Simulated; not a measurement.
## Monolayer Bi2TeSe2: surface electronic structure

How far below the vacuum do the levels of monolayer Bi2TeSe2 lie, and where along the normal do they sit?

Main program and level: unnamed code; DFT, PBEsol, plane-wave PAW, default files, scalar-relativistic, in the first sound run; inputs show where later runs differ.

**1. Set-up**

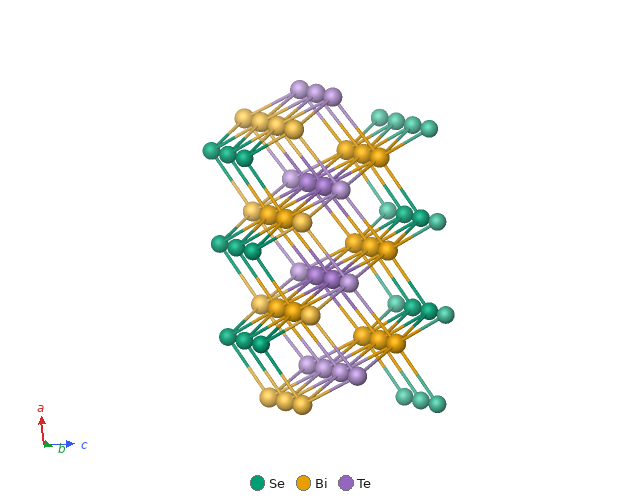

Start, viewed from the side, with the c axis across the page; selenium teal, bismuth orange, tellurium purple. 2×2×1 cells are drawn. Some periodic images of atoms are drawn too.

The cell holds 5 atoms: 2 Se, 2 Bi and 1 Te. Its edges and angles: a = 4.183 Å, b = 4.183 Å, c = 22.094 Å, α = 90.0°, β = 90.0°, γ = 120.0°. It derives from Bi2TeSe2. How the cell was made: sheets cut from a layered crystal; 1 sheet. Regions: L1, 1 atom (1 Se); L2, 1 atom (1 Bi); L3, 1 atom (1 Te); rest, 2 atoms (1 Bi and 1 Se). Vacuum lies along c.

**2. Relaxation**

Levels and vacuum steps follow bond lengths, so the atoms are relaxed first. A dispersion term is on.

input.yaml reads:

```yaml
crystal:
  lattice:
    - [4.183, 0.0, 0.0]
    - [-2.0915, 3.622584264, 0.0]
    - [0.0, 0.0, 22.0938882666]
  atoms:
    - { symbol: Se, position: [0.333333333, 0.666666667, 0.660539607] }
    - { symbol: Bi, position: [0.0, 0.0, 0.585360298] }
    - { symbol: Te, position: [0.666666667, 0.333333333, 0.5] }
    - { symbol: Bi, position: [0.333333333, 0.666666667, 0.414639702] }
    - { symbol: Se, position: [0.0, 0.0, 0.339460393] }
kpoints:
  mp_grid: { grid: [6, 6, 1] }
scf:
  occupations: { method: fermi_dirac, width: 0.02 }
  n_extra_bands: 8
hamiltonian:
  xc: pbesol
  pseudopotentials: { kind: paw }
  dispersion: d3bj
output:
  forces: true
  write_potential: true
  volumetric_format: []
relax:
  f_tol: 0.03
  max_steps: 45
  cell: { fix: [c, alpha, beta] }
```

The run is started by

```console
dft run input.yaml --threads 4 --pin off --max-ram 12288MiB --backend cpu --events-out ev --progress --plain --runs-dir out
```

Numbers of over 12 decimals in the logs are rounded to 6 here.

The log of the run:

```text
scf.n_extra_bands = 8 over 39 filled bands (N_el = 78.0): the run solves 47 bands
Engine: dft, x86_64-unknown-linux-gnu
Pseudopotentials: kind: paw
Pseudopotential: Se, paw, valence charge 16, recommended cutoff 420 eV (normal), Se.paw
Pseudopotential: Bi, paw, valence charge 15, recommended cutoff 420 eV (normal), Bi.paw
Pseudopotential: Te, paw, valence charge 16, recommended cutoff 420 eV (normal), Te.paw
Functional definition: PBEsol
  exchange = pbesol_x
  correlation = pbesol_c
Crystal: 5 atoms, lattice volume = 334.795 Å³
Basis set: ecut = 420 eV, 6439 PW (Γ), exchange–correlation on 60×60×300 points (8 copies of the dense FFT grid, shifted against one another)
Bands: 47, of which v1, the nominal top of the filled ones, is band 39 counted from 1 (38 counted from 0)
Symmetry: 12 space group operations
Space group: P-3m1 (ITA 164), of the structure as read, at distance tolerance 6.9e-5 Å
k-points: 7 of 36
Non-local potential: Se, projectors of the file, l = 0: 2, l = 1: 2, l = 2: 3, l = 3: 1
Non-local potential: Bi, projectors of the file, l = 0: 2, l = 1: 2, l = 2: 2, l = 3: 2
Non-local potential: Te, projectors of the file, l = 0: 2, l = 1: 2, l = 2: 2, l = 3: 2
PAW form: soft (Blöchl's): semilocal exchange-correlation on the pseudo side does not see the compensation charge
PAW frozen core: Se, regenerated for the run's functional, and the local potential with it (the file was generated under x = pbe(κ = 0.804, μ = 0.219515), c = pbe(β = 0.066725))
PAW frozen core: Bi, regenerated for the run's functional, and the local potential with it (the file was generated under x = pbe(κ = 0.804, μ = 0.219515), c = pbe(β = 0.066725))
PAW frozen core: Te, regenerated for the run's functional, and the local potential with it (the file was generated under x = pbe(κ = 0.804, μ = 0.219515), c = pbe(β = 0.066725))
PAW one-centre angular grid: Se, 590 points (default); XC on 64 Gauss nodes
PAW one-centre angular grid: Bi, 590 points (default); XC on 64 Gauss nodes
PAW one-centre angular grid: Te, 590 points (default); XC on 64 Gauss nodes
Initial density: superposition of atomic densities (neutral atoms: chi_scale 0, normalization atom), corrected by the library's trained network
Initial wavefunctions: pseudopotential atomic-orbital guess
Functional: x = pbesol(κ = 0.804, μ = 0.123457), c = pbesol(β = 0.046)
SCF iter   1: F=—  HF=-42236.520311 eV  |F-HF|=—  |Δ(HF+E_count)|=         —  Δρ=1.81e-3  dr2=2.66e-2  ethr=1.77e-3  ⟨swp⟩=12.1  Hψ=1649  notcnv=0
preconditioner: auto → Resta (q_TF=auto, 2.140 Å⁻¹)  ε∞=2.4  [insulator: Δε(μ)=0.991 eV  Ē_g=9.025 eV  σ=0.020 eV  W_gap=1.00  n_scr=68 (ndim 8)  ℏωp=10.7 eV  f_vac=0.551  D(μ)=0.00/eV (n_scr^D=0)  ε∞_Penn≈2.4  vacuum switching on, ρ_ref=5.9e-3 e/Å³]
SCF iter   2: F=—  HF=-42236.516786 eV  |F-HF|=—  |Δ(HF+E_count)|=   3.53e-3  Δρ=9.11e-4  dr2=1.17e-2  ethr=3.41e-5  ⟨swp⟩=3.3  Hψ=564  notcnv=0  defer=14
SCF iter   3: F=—  HF=-42236.516206 eV  |F-HF|=—  |Δ(HF+E_count)|=   5.80e-4  Δρ=5.77e-4  dr2=5.47e-3  ethr=1.50e-5  ⟨swp⟩=2.9  Hψ=419  notcnv=0  defer=14
SCF iter   4: F=—  HF=-42236.515829 eV  |F-HF|=—  |Δ(HF+E_count)|=   3.77e-4  Δρ=2.49e-4  dr2=5.31e-4  ethr=7.01e-6  ⟨swp⟩=1.4  Hψ=319  notcnv=0  defer=14
SCF iter   5: F=—  HF=-42236.515880 eV  |F-HF|=—  |Δ(HF+E_count)|=   5.09e-5  Δρ=7.55e-5  dr2=2.48e-5  ethr=6.80e-7  ⟨swp⟩=1.9  Hψ=353  notcnv=0  defer=14
SCF iter   6: F=—  HF=-42236.515659 eV  |F-HF|=—  |Δ(HF+E_count)|=   2.20e-4  Δρ=1.35e-5  dr2=1.59e-6  ethr=3.18e-8  ⟨swp⟩=2.0  Hψ=411  notcnv=0  defer=14
SCF iter   7: F=-42236.515660 eV  HF=-42236.515660 eV  |F-HF|=1.62e-8  |Δ(HF+E_count)|=   7.09e-7  Δρ=2.65e-6  dr2=3.86e-8  ethr=1.28e-10  ⟨swp⟩=9.6  Hψ=2744  notcnv=0
SCF 1 converged in 7 iterations: F = -42236.515660 eV  dr2 = 3.86e-8
  greatest PAW one-centre occupation: 1.000 electrons in one spin orbital (limit 2), on the Se atom at site 4 (counted from 0), in its partial waves of l = 2
relax step   1: F+E_penalty+E_count = -42236.51566008 eV  Δ(F+E_penalty+E_count) = +0.000e0 eV  max|allowed force component| = 1.801e0 eV/Å  Δτ_max = 0.0000 Å  P = +0.015 GPa  Ω = 334.795 Å³  fix = [c, alpha, beta]  reactions: c +0.452 GPa  (7 SCF iters, dr2 threshold 1.00e-7 eV, accepted)
Crystal: 5 atoms, lattice volume = 336.064 Å³
Basis set: ecut = 420 eV, 6487 PW (Γ), exchange–correlation on 60×60×300 points (8 copies of the dense FFT grid, shifted against one another)
Initial density: handed on by an earlier stage of this run
Initial wavefunctions: those handed on with the density
iter 1 solved again at ethr=8.55e-4 eV; its pass at ethr=3.10e-3 eV (dr2=6.67e-1 eV) is discarded
SCF iter   1: F=—  HF=-42236.881228 eV  |F-HF|=—  |Δ(HF+E_count)|=         —  Δρ=4.49e-3  dr2=6.69e-1  ethr=8.55e-4  ⟨swp⟩=1.4  Hψ=1445  notcnv=0
preconditioner: auto → Resta (q_TF=auto, 2.139 Å⁻¹)  ε∞=2.4  [insulator: Δε(μ)=1.040 eV  Ē_g=9.145 eV  σ=0.020 eV  W_gap=1.00  n_scr=68 (ndim 8)  ℏωp=10.7 eV  f_vac=0.551  D(μ)=0.00/eV (n_scr^D=0)  ε∞_Penn≈2.4  vacuum switching on, ρ_ref=6.1e-3 e/Å³]
SCF iter   2: F=—  HF=-42236.837514 eV  |F-HF|=—  |Δ(HF+E_count)|=   4.37e-2  Δρ=5.41e-3  dr2=4.77e-1  ethr=8.55e-4  ⟨swp⟩=4.0  Hψ=563  notcnv=0  defer=2
SCF iter   3: F=—  HF=-42236.780447 eV  |F-HF|=—  |Δ(HF+E_count)|=   5.71e-2  Δρ=1.76e-3  dr2=2.11e-2  ethr=6.12e-4  ⟨swp⟩=3.0  Hψ=466  notcnv=0  defer=10
SCF iter   4: F=—  HF=-42236.776345 eV  |F-HF|=—  |Δ(HF+E_count)|=   4.10e-3  Δρ=5.34e-4  dr2=1.10e-3  ethr=2.71e-5  ⟨swp⟩=2.7  Hψ=446  notcnv=0  defer=13
SCF iter   5: F=—  HF=-42236.776429 eV  |F-HF|=—  |Δ(HF+E_count)|=   8.36e-5  Δρ=1.58e-4  dr2=7.65e-5  ethr=1.41e-6  ⟨swp⟩=2.4  Hψ=590  notcnv=0  defer=13
SCF iter   6: F=—  HF=-42236.776255 eV  |F-HF|=—  |Δ(HF+E_count)|=   1.74e-4  Δρ=4.19e-5  dr2=6.64e-6  ethr=9.81e-8  ⟨swp⟩=2.0  Hψ=588  notcnv=0  defer=13
SCF iter   7: F=-42236.776262 eV  HF=-42236.776261 eV  |F-HF|=6.45e-7  |Δ(HF+E_count)|=   5.79e-6  Δρ=1.20e-5  dr2=4.64e-7  ethr=6.41e-10  ⟨swp⟩=10.0  Hψ=2705  notcnv=0
SCF 2 converged in 7 iterations: F = -42236.776262 eV  dr2 = 4.64e-7
relax step   2: F+E_penalty+E_count = -42236.77626167 eV  Δ(F+E_penalty+E_count) = -2.606e-1 eV  max|allowed force component| = 5.244e-1 eV/Å  Δτ_max = 0.1948 Å  P = +0.326 GPa  Ω = 336.064 Å³  energy of the carried Pulay correction = -8.876e-5 eV  fix = [c, alpha, beta]  reactions: c +0.755 GPa  (7 SCF iters, dr2 threshold 5.00e-7 eV, accepted)
Crystal: 5 atoms, lattice volume = 327.760 Å³
Basis set: ecut = 420 eV, 6325 PW (Γ), exchange–correlation on 60×60×300 points (8 copies of the dense FFT grid, shifted against one another)
iter 1 solved again at ethr=3.61e-5 eV; its pass at ethr=3.10e-3 eV (dr2=2.82e-2 eV) is discarded
SCF iter   1: F=—  HF=-42236.839800 eV  |F-HF|=—  |Δ(HF+E_count)|=         —  Δρ=2.56e-3  dr2=2.82e-2  ethr=3.61e-5  ⟨swp⟩=3.4  Hψ=1707  notcnv=0
preconditioner: auto → Resta (q_TF=auto, 2.148 Å⁻¹)  ε∞=2.4  [insulator: Δε(μ)=1.224 eV  Ē_g=9.033 eV  σ=0.020 eV  W_gap=1.00  n_scr=68 (ndim 8)  ℏωp=10.9 eV  f_vac=0.537  D(μ)=0.00/eV (n_scr^D=0)  ε∞_Penn≈2.4  vacuum switching on, ρ_ref=5.9e-3 e/Å³]
SCF iter   2: F=—  HF=-42236.835749 eV  |F-HF|=—  |Δ(HF+E_count)|=   4.05e-3  Δρ=1.37e-3  dr2=1.32e-2  ethr=3.61e-5  ⟨swp⟩=3.1  Hψ=463  notcnv=0
SCF iter   3: F=—  HF=-42236.835095 eV  |F-HF|=—  |Δ(HF+E_count)|=   6.54e-4  Δρ=9.23e-4  dr2=1.16e-2  ethr=1.70e-5  ⟨swp⟩=3.3  Hψ=478  notcnv=0
SCF iter   4: F=—  HF=-42236.833825 eV  |F-HF|=—  |Δ(HF+E_count)|=   1.27e-3  Δρ=1.75e-4  dr2=1.03e-4  ethr=1.49e-5  ⟨swp⟩=2.3  Hψ=398  notcnv=0  defer=1
SCF iter   5: F=—  HF=-42236.833636 eV  |F-HF|=—  |Δ(HF+E_count)|=   1.88e-4  Δρ=6.94e-5  dr2=1.46e-5  ethr=1.32e-7  ⟨swp⟩=2.3  Hψ=512  notcnv=0  defer=1
SCF iter   6: F=—  HF=-42236.833641 eV  |F-HF|=—  |Δ(HF+E_count)|=   4.33e-6  Δρ=1.15e-5  dr2=6.53e-7  ethr=1.87e-8  ⟨swp⟩=2.0  Hψ=598  notcnv=0  defer=1
SCF iter   7: F=-42236.833641 eV  HF=-42236.833641 eV  |F-HF|=2.17e-7  |Δ(HF+E_count)|=   5.71e-7  Δρ=5.31e-6  dr2=1.16e-7  ethr=6.41e-10  ⟨swp⟩=11.0  Hψ=2605  notcnv=0
SCF 3 converged in 7 iterations: F = -42236.833641 eV  dr2 = 1.16e-7
relax step   3: F+E_penalty+E_count = -42236.83364146 eV  Δ(F+E_penalty+E_count) = -5.738e-2 eV  max|allowed force component| = 6.532e-2 eV/Å  Δτ_max = 0.1550 Å  P = -0.243 GPa  Ω = 327.760 Å³  energy of the carried Pulay correction = +4.980e-4 eV  fix = [c, alpha, beta]  reactions: c -0.295 GPa  (7 SCF iters, dr2 threshold 5.00e-7 eV, accepted)
[...]
relax step   4: F+E_penalty+E_count = -42236.83606339 eV  Δ(F+E_penalty+E_count) = -2.422e-3 eV  max|allowed force component| = 9.539e-3 eV/Å  Δτ_max = 0.0194 Å  P = -0.055 GPa  Ω = 327.135 Å³  energy of the carried Pulay correction = +5.428e-4 eV  fix = [c, alpha, beta]  reactions: c -0.048 GPa  (6 SCF iters, dr2 threshold 2.67e-7 eV, accepted)
[...]
relax step   5: F+E_penalty+E_count = -42236.83621536 eV  Δ(F+E_penalty+E_count) = -1.520e-4 eV  max|allowed force component| = 1.705e-3 eV/Å  Δτ_max = 0.0010 Å  P = -0.011 GPa  Ω = 326.625 Å³  energy of the carried Pulay correction = +5.794e-4 eV  fix = [c, alpha, beta]  reactions: c -0.011 GPa  (5 SCF iters, dr2 threshold 8.60e-9 eV, accepted)
Initial wavefunctions: pseudopotential atomic-orbital guess (no wavefunctions were taken with the density)
iter 1 solved again at ethr=2.11e-7 eV; its pass at ethr=3.10e-3 eV (dr2=1.64e-4 eV) is discarded
SCF iter   1: F=—  HF=-42236.835611 eV  |F-HF|=—  |Δ(HF+E_count)|=         —  Δρ=1.81e-5  dr2=2.09e-7  ethr=2.11e-7  ⟨swp⟩=4.0  Hψ=2559  notcnv=0
SCF iter   2: F=—  HF=-42236.835635 eV  |F-HF|=—  |Δ(HF+E_count)|=   2.48e-5  Δρ=8.54e-6  dr2=4.20e-8  ethr=2.68e-10  ⟨swp⟩=3.1  Hψ=802  notcnv=0
SCF iter   3: F=—  HF=-42236.835635 eV  |F-HF|=—  |Δ(HF+E_count)|=   3.37e-8  Δρ=1.87e-6  dr2=9.09e-9  ethr=5.39e-11  ⟨swp⟩=2.0  Hψ=521  notcnv=0
SCF iter   4: F=—  HF=-42236.835635 eV  |F-HF|=—  |Δ(HF+E_count)|=   2.38e-9  Δρ=9.00e-7  dr2=1.46e-8  ethr=1.17e-11  ⟨swp⟩=3.0  Hψ=590  notcnv=0
SCF iter   5: F=—  HF=-42236.835635 eV  |F-HF|=—  |Δ(HF+E_count)|=   1.29e-9  Δρ=3.61e-7  dr2=1.85e-9  ethr=1.17e-11  ⟨swp⟩=1.0  Hψ=329  notcnv=0
SCF iter   6: F=—  HF=-42236.835635 eV  |F-HF|=—  |Δ(HF+E_count)|=  1.16e-10  Δρ=9.05e-8  dr2=1.15e-10  ethr=2.37e-12  ⟨swp⟩=1.3  Hψ=331  notcnv=0
SCF iter   7: F=-42236.835635 eV  HF=-42236.835635 eV  |F-HF|=1.46e-11  |Δ(HF+E_count)|=  4.37e-11  Δρ=1.47e-8  dr2=1.38e-12  ethr=1.00e-12  ⟨swp⟩=7.6  Hψ=1651  notcnv=0
SCF 6 converged in 7 iterations: F = -42236.835635 eV  dr2 = 1.38e-12
relax step   6: F+E_penalty+E_count = -42236.83563538 eV  Δ(F+E_penalty+E_count) = +5.800e-4 eV  max|allowed force component| = 1.659e-3 eV/Å  Δτ_max = 0.0000 Å  P = -0.011 GPa  Ω = 326.625 Å³  fix = [c, alpha, beta]  reactions: c -0.011 GPa  stress off target by 1.08e-2 GPa on what of the cell is left free  SCF on the basis re-selected at this cell (its energy is not comparable with the rows above)  (7 SCF iters)
basis re-selected at this cell: Δ(F+E_penalty+E_count) = +5.800e-4 eV, ΔP = +0.000 GPa vs the last step (what re-selecting the basis moved, of the pressure what is left beyond the Pulay correction that the steps carried, after the strain that the cell walked since its last selection, with what the two solves' SCF thresholds leave and, on support functions, any second-order correction that the steps lacked; it is no m [...]
WARN: The output density's exchange-correlation potential varies sharply where the density is thin. Do not read a vacuum level from v_tot or v_xc, or from such a field of the output density. On a cell that repeats whose density bears no net charge and no dipole along the vacuum's axis use v_es (v_loc + v_h of the components); under efield.dipole_correction with no amplitude use v_es + v_field, which holds any externa [...]
SCF converged after 7 iterations
Free energy (F): -42236.835635 eV
Harris-Foulkes:  -42236.835635 eV  (|F-HF|=1.46e-11)
Internal energy: -42236.835635 eV  (E = F + TS)
E sigma→0 (E₀):  -42236.835635 eV
Fermi energy:    1.360880 eV
--- Per-component energies (eV) ---
  E_band       = -1834.059190
  E_kinetic    = 1022.355320
  E_local      = -54551.604649  (includes V_loc(G=0)·N_el)
  E_nonlocal   = -365.326829
  E_hartree    = 26584.971819
  E_xc         = -632.164245
  E_vxc        = -590.275362  (∫ρ·V_xc dr)
  E_paw        = -29338.879281  (= ΣΔE_a)
  E_vpaw       = -519.149087  (= ΣTr[D̂ρ^β])
  E_aug_tail   = -0.002257  (compensation charges beyond the density's cutoff)
  E_ewald      = 15042.807933
  E_disp       = -1.564668  (pairwise vdW)
  E_core_change = 2.571221  (= ΣΔE_core)
  E_smearing   = -0.000000  (= −TS)
  E_closure    = -0.000000  (closes the sum)
  Σ components = -42236.835635   (vs F -42236.835635, Δ=0.00e0)
--- Forces (eV/Å), atoms counted from 1 ---
  atom   1  Se    -0.00000000    -0.00000000    -0.00123280
  atom   2  Bi     0.00000000     0.00000000     0.00165915
  atom   3  Te     0.00000000     0.00000000     0.00000000
  atom   4  Bi    -0.00000000    -0.00000000    -0.00165915
  atom   5  Se     0.00000000     0.00000000     0.00123280
  max |Σ_I F_I| component: 4.63e-18 eV/Å
--- Stress (GPa, compression-positive) ---
       -0.010797       0.000000      -0.000000
        0.000000      -0.010797      -0.000000
       -0.000000      -0.000000      -0.010528
  P = ⅓ Tr σ = -0.0107 GPa (-0.107 kbar)
--- Band table (eV; the first three rows and the last of 7) ---
  k-point 0: bands = [... 35 lower, -0.0076, 0.2676, 0.6043, 0.6043, 1.9604, 2.7576, 2.7576, 3.5498, ... 4 higher]
  k-point 1: bands = [... 35 lower, -0.5909, 0.4183, 0.5332, 0.7253, 2.3136, 3.0340, 3.0984, 3.7689, ... 4 higher]
  k-point 2: bands = [... 35 lower, -0.8473, -0.3666, 0.2904, 0.3622, 2.3823, 3.3521, 3.3660, 4.3357, ... 4 higher]
  k-point 6: bands = [... 35 lower, -1.7840, -0.5456, 0.2671, 0.2671, 2.9822, 3.5059, 3.5059, 5.2719, ... 4 higher]
--- Relaxed structure (5 steps of the walk, 5 accepted, 1 SCFs on fresh bases) ---
  F+E_penalty+E_count = -42236.83563538 eV   max|allowed force component| = 1.659e-3 eV/Å   (the final SCF, on the basis selected at the relaxed cell)
  cell:  # Å, volume = 326.6249 Å³
    - [4.131648, 0, 0]
    - [-2.065824, 3.578112, 0]
    - [0, 0, 22.0938882666]
  atoms:
    - { symbol: Se, position: [0.333333, 0.666667, 0.664818] }
    - { symbol: Bi, position: [2.3261478539800277e-17, -1.7393494072967975e-17, 0.595120] }
    - { symbol: Te, position: [0.666667, 0.333333, 0.5] }
    - { symbol: Bi, position: [0.333333, 0.666667, 0.404880] }
    - { symbol: Se, position: [1.375613679487509e-17, -1.7393494072967966e-17, 0.335182] }
```

Run time: 12 s. Hardware: 4 threads of Intel Xeon Platinum 8259CL at 2.50GHz (Skylake/Cascade Lake), shared host; peak memory 0.92 GiB; 43 s of CPU time.

The steps of the relaxation:

| step | energy less that of the first step (eV) | largest force component (eV/Å) | pressure (GPa) | volume (Å³) |
| --- | --- | --- | --- | --- |
| 1 | 0.0000 | 1.8009 | 0.01 | 334.79 |
| 2 | -0.2606 | 0.5244 | 0.33 | 336.06 |
| 3 | -0.3180 | 0.0653 | -0.24 | 327.76 |
| 4 | -0.3204 | 0.0095 | -0.06 | 327.13 |
| 5 | -0.3206 | 0.0017 | -0.01 | 326.62 |
| 6* | -0.3200 | 0.0017 | -0.01 | 326.62 |

Relaxation steps marked * repeat the geometry before them on a plane-wave basis chosen anew for their cell, so energy and pressure can jump there.

The run keeps the 12 symmetry operations that it works with, so distortions that break them were not tested.

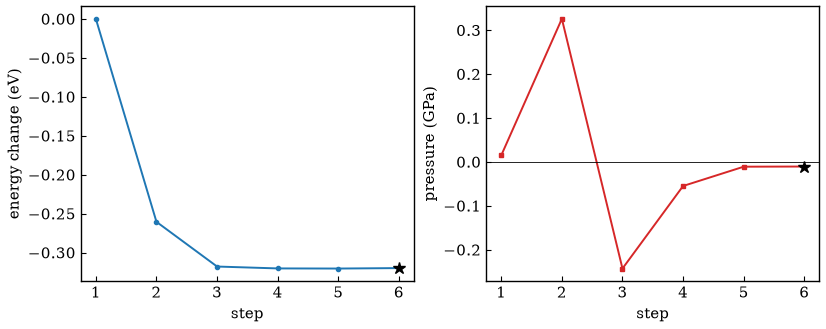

Energy and pressure along the relaxation. Stars mark steps on a basis chosen anew.

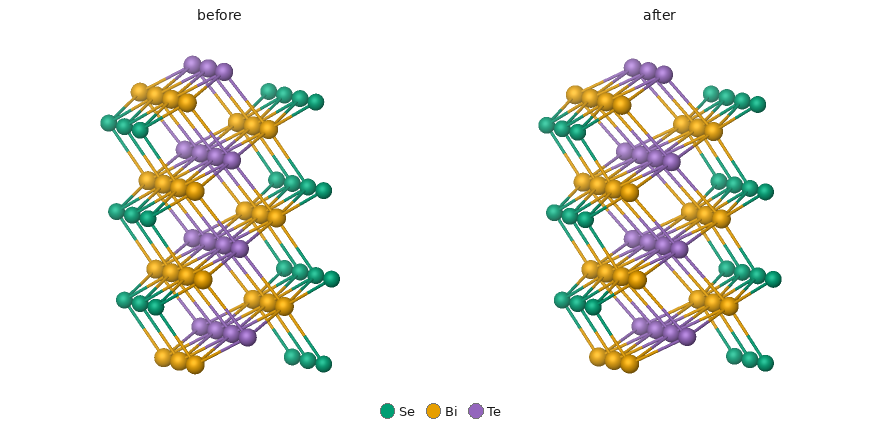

The structure before and after the relaxation, drawn at the same scale.

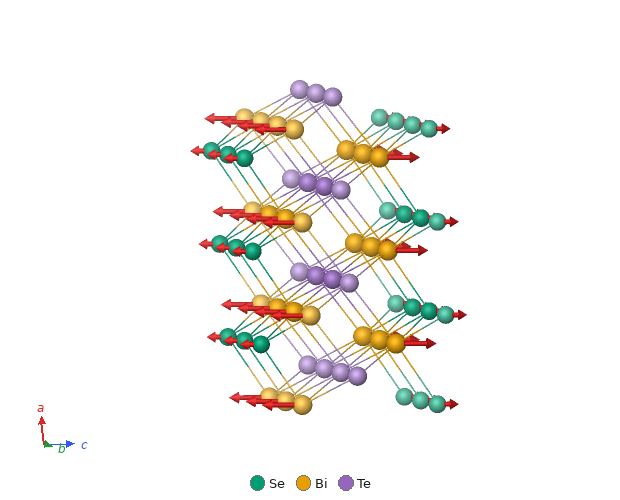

Displacements in the relaxation, exaggerated, measured against the changing cell; the longest in the cell stands for 0.22 Å. 2×2×1 cells are drawn. Some periodic images of atoms are drawn too.

| cell as run | before | after | change |
| --- | --- | --- | --- |
| a (Å) | 4.183 | 4.132 | -1.2 % |
| b (Å) | 4.183 | 4.132 | -1.2 % |

The atoms that moved most (Å, along periodic axes as changes of fractional coordinates times the final cell, across vacuum about the mean position):

| atom | dx | dy | dz | length |
| --- | --- | --- | --- | --- |
| Bi4 | 0.000 | 0.000 | -0.216 | 0.216 |
| Bi2 | 0.000 | 0.000 | 0.216 | 0.216 |
| Se1 | 0.000 | 0.000 | 0.095 | 0.095 |
| Se5 | 0.000 | 0.000 | -0.095 | 0.095 |

Final coordinates:

```xyz
5
Lattice="4.1316 0.0000 0.0000 -2.0658 3.5781 0.0000 0.0000 0.0000 22.0939" Properties=species:S:1:pos:R:3
Se    0.0000    2.3854   14.6884
Bi    0.0000    0.0000   13.1485
Te    2.0658    1.1927   11.0469
Bi    0.0000    2.3854    8.9454
Se    0.0000    0.0000    7.4055
```

This step gave:

```yaml
free_energy: -42236.8356 eV
fermi_energy: 1.361 eV
symmetry_operations: 12
pressure: -0.01071 GPa
gap_on_the_k_mesh: 1.235 eV
ionisation_potential_upper_face: 5.883 eV
upper_vacuum_level_less_the_lowest_empty_level_kohn_sham_affinity: 4.647 eV
ionisation_potential_lower_face: 5.883 eV
```

The relaxation ends with a largest force component of 0.0017 eV/Å.

(Part 1 of 3 ends here.)

[Logs are printed without paths, hosts, clocks, repeated set-up lines and the standing remarks that a program may print on its own settings, such as how far it seeks lower states.]

[Hosts, paths, dates, database ids (printed as entryN), source tags and the programs' standing remarks are cut or masked in the printed files.]

[Maps of the electrostatic potential energy from the program leave out the sawtooth potential of an applied field or a dipole correction, so their vacuum need not be flat; work functions include it.]
